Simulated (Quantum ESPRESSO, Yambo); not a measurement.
# Excitons of CdSe (F-43m): kernels and approximations, part 3 of 3

Wanted: excitons and ε₂ of CdSe (F-43m), with cost.

Quantum ESPRESSO 7.5 and Yambo 5.3.0; PBE and many-body steps on it, plane waves. Known limits of the many-body steps: not at the basis limit; mesh may overstate the screening; no spin-orbit coupling; coarse k mesh; bindings not settled in the k mesh.

So far. Step 9 (Finite momentum (q 3)): The lowest state lies at 2.038 eV.

## Step 12: Empty states on the mesh, 6×6×6 mesh, 80 bands

This step: Quantum ESPRESSO 7.5; DFT, PBE, plane waves, norm-conserving pseudopotentials.

Input file pw.in:

```
&control
  calculation = 'nscf'
  prefix = 'x'
  outdir = 'o'
  pseudo_dir = 'pseudo'
/
&system
  ibrav = 0
  nat = 2
  ntyp = 2
  ecutwfc = 104.0
  nbnd = 80
  force_symmorphic = .true.
/
&electrons
  conv_thr = 1e-9
  electron_maxstep = 80
  diago_full_acc = .true.
  diago_thr_init = 5e-6
/
ATOMIC_SPECIES
  Cd 112.41 Cd.upf
  Se 78.971 Se.upf
CELL_PARAMETERS angstrom
  0.0000000000 3.0250000000 3.0250000000
  3.0250000000 0.0000000000 3.0250000000
  3.0250000000 3.0250000000 0.0000000000
ATOMIC_POSITIONS crystal
  Cd 0.0000000000 0.0000000000 0.0000000000
  Se 0.7500000000 0.7500000000 0.7500000000
K_POINTS automatic
  6 6 6 0 0 0
```

On the command line:

```sh
$ OMP_NUM_THREADS=1 mpirun -n 4 pw.x -nk 4 -in pw.in > pw.out
```

What it wrote:

```text
[banner, memory and clock lines left out]
Program PWSCF v.7.5 starts

     Atomic positions and unit cell read from directory:
     o/x.save/

     Message from routine setup:
     using ibrav=0 with symmetry is DISCOURAGED, use correct ibrav instead

     G-vector sticks info

     bravais-lattice index     =            0
     lattice parameter (alat)  =       8.0842  a.u.
     unit-cell volume          =     373.5964 (a.u.)^3
     number of atoms/cell      =            2
     number of atomic types    =            2
     number of electrons       =        44.00
[...]
k = 0.1179 0.1179-0.1179 (  6657 PWs)   bands (ev):

  -198.7240-138.2021-138.2021-138.2021 -93.3810 -54.4431 -54.4431 -54.4431
[...]
k = 0.2357 0.2357-0.2357 (  6724 PWs)   bands (ev):

  -198.7240-138.2021-138.2021-138.2021 -93.3810 -54.4433 -54.4431 -54.4431
[...]
52.5100  52.5100  54.8622  55.2589  55.8236  55.8236  57.3848  57.3848
    57.7499  57.9528  57.9528  58.9799  59.8287  59.8287  61.7075  61.7075

          k =-0.3536-0.3536 0.3536 (  6658 PWs)   bands (ev):

     [... further k-points ...]

     highest occupied, lowest unoccupied level (ev):     8.3376    8.9804

     XML data file, pseudopotentials, collected wavefunctions
```

Run time: 21 s. Hardware: 4 MPI ranks of Arm Neoverse V2, shared host; peak memory 0.4 GiB.

Numbers from this step:

| Quantity | Value |
| --- | --- |
| gap | 0.6428 eV |
| k of the valence top | 0, 0, 0 |
| k of the conduction bottom | 0, 0, 0 |
| least direct gap | 0.6428 eV |
| k points computed | 16 |
| lowest point of the top converged band, above the valence top | 53.3699 eV |

On this mesh the gap is 0.643 eV.

## Step 13: Conversion and set-up

This step: Yambo 5.3.0; conversion and set-up on PBE, plane waves, norm-conserving pseudopotentials.

On the command line:

```sh
$ (cd o/x.save; p2y > p2y.log; mv SAVE ../..); yambo > setup.log
```

What it wrote:

```text
 Yambo, version 5.3.0

 [02] CORE Variables Setup
 =========================

  [02.01] Unit cells
  ==================

  Cell kind             :  FCC
  Atoms in the cell     :  Cd  Se
  number of Cd atoms    :  1
  number of Se atoms    :  1

  List of atomic masses
  Mass of Cd    :  112.4100
  Mass of Se    :  78.97100

  List of atomic coordinates    : [cc]
  Cd1       :  0.000000  0.000000  0.000000  order 1
  Se1       :  8.574632  8.574632  8.574632  order 2

  Alat factors          :  5.716422  5.716422  5.716422 [a.u.]
  Direct lattice volume :  373.5964 [a.u.]
[...]
Q [ 1]         [rlu]:  0.000000  0.000000  0.000000
 Q [ 2]         [rlu]:  0.41434E-17  0.41434E-17  0.16667
 Q [ 3]         [rlu]:  0.82867E-17  0.82867E-17  0.33333
[...]
Q [ 8]         [rlu]:  0.68333E-16  0.16667     -0.33333
 Q [ 9]         [rlu]: -0.82867E-17  0.16667     -0.16667
 Q [10]         [rlu]: -0.60848E-16  0.33333      0.33333
     [... 4 further rows ...]
 Q [15]         [rlu]:  0.166667  0.333333 -0.333333
 Q [16]         [rlu]:  0.166667 -0.500000 -0.333333

  [03.01] X indexes
  =================

   [03.01.01] Sigma indexes
   ========================

 [06] Game Over & Game summary
```

## Step 14: k mesh (6×6×6)

This step: Bethe-Salpeter equation on PBE with a scissors shift, plane waves, norm-conserving pseudopotentials.

Input file bse11.in:

```
optics
bss
bse
em1s
dipoles
rim_cut
RandQpts= 1000000
RandGvec= 1 RL
Chimod= "HARTREE"
BSKmod= "SEX"
BSEmod= "resonant"
BSSmod= "d"
BSENGexx= 30 Ry
BSENGBlk= 4 Ry
% BSEQptR
 1 | 1 |
%
% BSEBands
 20 | 27 |
%
% BEnRange
 0 | 4 | eV
%
% BDmRange
 0.1 | 0.1 | eV
%
BEnSteps= 81
% BLongDir
 1 | 0 | 0 |
%
% BndsRnXs
 1 | 80 |
%
NGsBlkXs= 4 Ry
% LongDrXs
 1 | 1 | 1 |
%
% KfnQP_E
 0.69 | 1.0 | 1.0 |
%
WRbsWF
```

On the command line:

```sh
$ OMP_NUM_THREADS=1 mpirun -n 4 yambo -F bse11.in -J bse11 -C bse11 > bse11.log
```

What it wrote:

```text
 Yambo, version 5.3.0

 [02] CORE Variables Setup
 =========================

  [... cell, symmetries and grids as in the set-up ...]

  [02.05] Energies & Occupations
  ==============================

  [X] === General ===
  [X] Electronic Temperature                        :  0.000000  0.000000 [eV K]
  [X] Bosonic    Temperature                        :  0.000000  0.000000 [eV K]
  [X] Finite Temperature mode                       : no
  [X] El. density                                   :  0.79478E+24 [cm-3]
[...]
[08.01.04] Independent Particles properties @q1
   ===============================================

   ==========================================================

   [BSE] Exchange components :  1067
   [BSE] Correlation components :   65  283

    [08.01.05.01] Screened interaction header I/O
    =============================================

    [08.01.05.02] Main kernel loop
    ==============================

    [08.01.05.03] Wave-Function Phases
    ==================================

    [BSE] WF phases found       :  66.76432 [o/o]

   [08.01.06] BSE solver(s) @q1
   ============================

   [08.01.07] Diago Solver @q1
   ===========================

 [11] Game Over & Game summary
```

Numbers from this step:

```yaml
transitions_in_the_window: 3240
direct_gap_of_the_transition_levels: 1.333 eV
lowest_state: 1.228 eV
first_strong_exciton_over_a_fiftieth_of_the_strongest_listed: 1.228 eV
binding_of_the_lowest_state_below_the_direct_gap: 0.1044 eV
coulomb_term_of_one_mesh_cell: 0.1225 eV
```

The binding is 0.85 times the screened Coulomb term of one mesh cell (0.12 eV), so it is not shown settled.

The lowest state lies at 1.228 eV, 0.104 eV under the direct gap.

The ε₂ has structure finer than the step of the table below, so its rows give means over 0.25 eV, whole bins alone (the curve runs from 0 to 4 eV). Peaks (eV: height): BSE 1.250: 30.0, 2.700: 16.9, 3.550: 20.9; no electron-hole interaction 1.350: 26.7, 2.850: 11.7, 3.750: 12.3.

Field along x; broadening 0.1 eV; transition window only. Limits: finite bands, cutoff and mesh; no spin-orbit coupling; exciton not shown settled in the k mesh. Table of ε₂ by photon energy; means over each step:

```tsv
photon energy (eV)	BSE	no electron-hole interaction
0.25	0.406	0.295
0.50	0.687	0.468
0.75	1.52	0.905
1.00	6.55	2.72
1.25	21.8	16.4
1.50	4.79	9.62
1.75	1.49	1.83
2.00	1.04	0.900
2.25	1.38	0.791
2.50	5.06	1.34
2.75	11.2	6.44
3.00	2.82	5.21
3.25	3.20	1.62
3.50	14.0	3.03
3.75	8.54	10.3
```

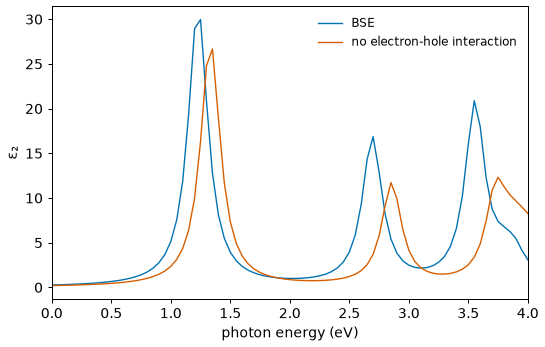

ε₂, plotted against photon energy.

The program warns that the window of bands cuts a degenerate level, which breaks the symmetry of states and spectrum.

## Step 15: The runs together

```tsv
run	mesh	transitions	broadening (eV)	direct gap (eV)	lowest state (eV)	binding (eV)	mesh cell's term (eV)	tallest peak (eV)	height
excitons	4×4×4	960	0.1	1.333	1.267	0.066	0.080	1.25	100
triplet (no exchange term)	4×4×4	960	0.1	1.333	1.251	0.082	0.080	-	-
beyond Tamm-Dancoff	4×4×4	960	0.1	1.333	1.266	0.067	0.080	1.25	98.9
finite momentum (q 2)	4×4×4	960	0.1	-	1.681	-	-	-	-
finite momentum (q 3)	4×4×4	960	0.1	-	2.038	-	-	3.05	0.0708
RPA with local fields (no direct term)	4×4×4	960	0.1	1.333	-	-	-	1.35	91.8
k mesh (6×6×6)	6×6×6	3240	0.1	1.333	1.228	0.104	0.123	1.25	30.0
```

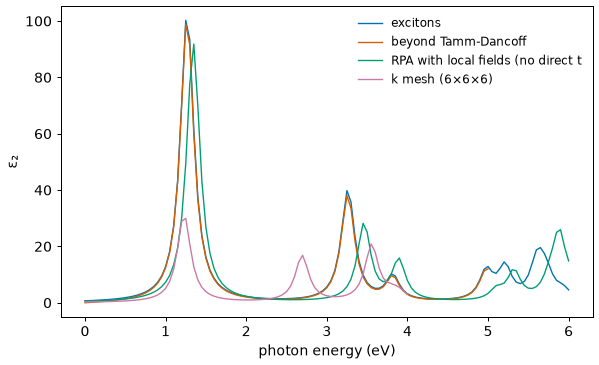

The spectra of the runs.

## Step 16: What came out

- excitons: lowest state 1.267 eV (not settled in the k mesh)
- triplet (no exchange term): lowest state 1.251 eV (not settled in the k mesh)
- beyond Tamm-Dancoff: lowest state 1.266 eV (not settled in the k mesh)
- finite momentum (q 2): lowest state 1.681 eV (not settled in the k mesh)
- finite momentum (q 3): lowest state 2.038 eV (not settled in the k mesh)
- RPA with local fields (no direct term): tallest peak 1.4 eV
- k mesh (6×6×6): lowest state 1.228 eV (not settled in the k mesh)

What this shows: On the 4×4×4 mesh the lowest exciton lies at 1.267 eV, 0.066 eV below the direct gap; one cell of the mesh carries a screened Coulomb term of 0.08 eV, so this binding is not shown settled. Triplet (no exchange term), against «excitons (4×4×4)»: the lowest state moves by −0.016 eV (keys changed: BSENGexx, BEnRange and BEnSteps). Triplets are dark. Beyond Tamm-Dancoff, against «excitons (4×4×4)»: the lowest state stays within 0.01 eV (keys changed: BSEmod, BEnRange and BEnSteps). Finite momentum (q 2), against «excitons (4×4×4)»: the lowest state moves by +0.415 eV (keys changed: BSEQptR, BEnRange and BEnSteps). Finite momentum (q 3), against «excitons (4×4×4)»: the lowest state moves by +0.772 eV (keys changed: BSEQptR, BEnRange and BEnSteps). RPA with local fields (no direct term), against «excitons (4×4×4)»: the tallest peak goes from 1.25 eV to 1.35 eV (keys changed: BSKmod, BSSmod and BSHayTrs). k mesh (6×6×6), against «excitons (4×4×4)»: the lowest state moves by −0.038 eV (keys changed: BndsRnXs, NGsBlkXs, BSENGBlk, BEnRange, BEnSteps and the mesh). A rigid shift treats all transitions alike. In the G0W0 table the openings from the upper filled bands to the empty bands at the same k run from +0.69 to +0.87 eV (median +0.78), where the shift is +0.69 eV, so peaks stand off by such differences. Lines within a few meV of each other can be one level split by numerical noise, or distinct levels. Screening is static and electronic alone, and only transitions inside the band window count. The RPA ε∞ on this mesh reaches over 25; with a narrow direct gap a coarse mesh can overstate it, and the correction is then too small. The many-body steps are scalar-relativistic: spin-orbit coupling is not in them.

[Paths, hosts, dates, memory and timing lines, banners, echoed tables and standing remarks are left out of the program output.]

[Logs are printed without paths, hosts, clocks, repeated set-up lines and the standing remarks that a program may print on its own settings, such as how far it seeks lower states.]

[Runs of the session that timed out or met a known fault of the program may be left out.]

[Hosts, paths, dates, database ids (printed as entryN), source tags and the programs' standing remarks are cut or masked in the printed files.]
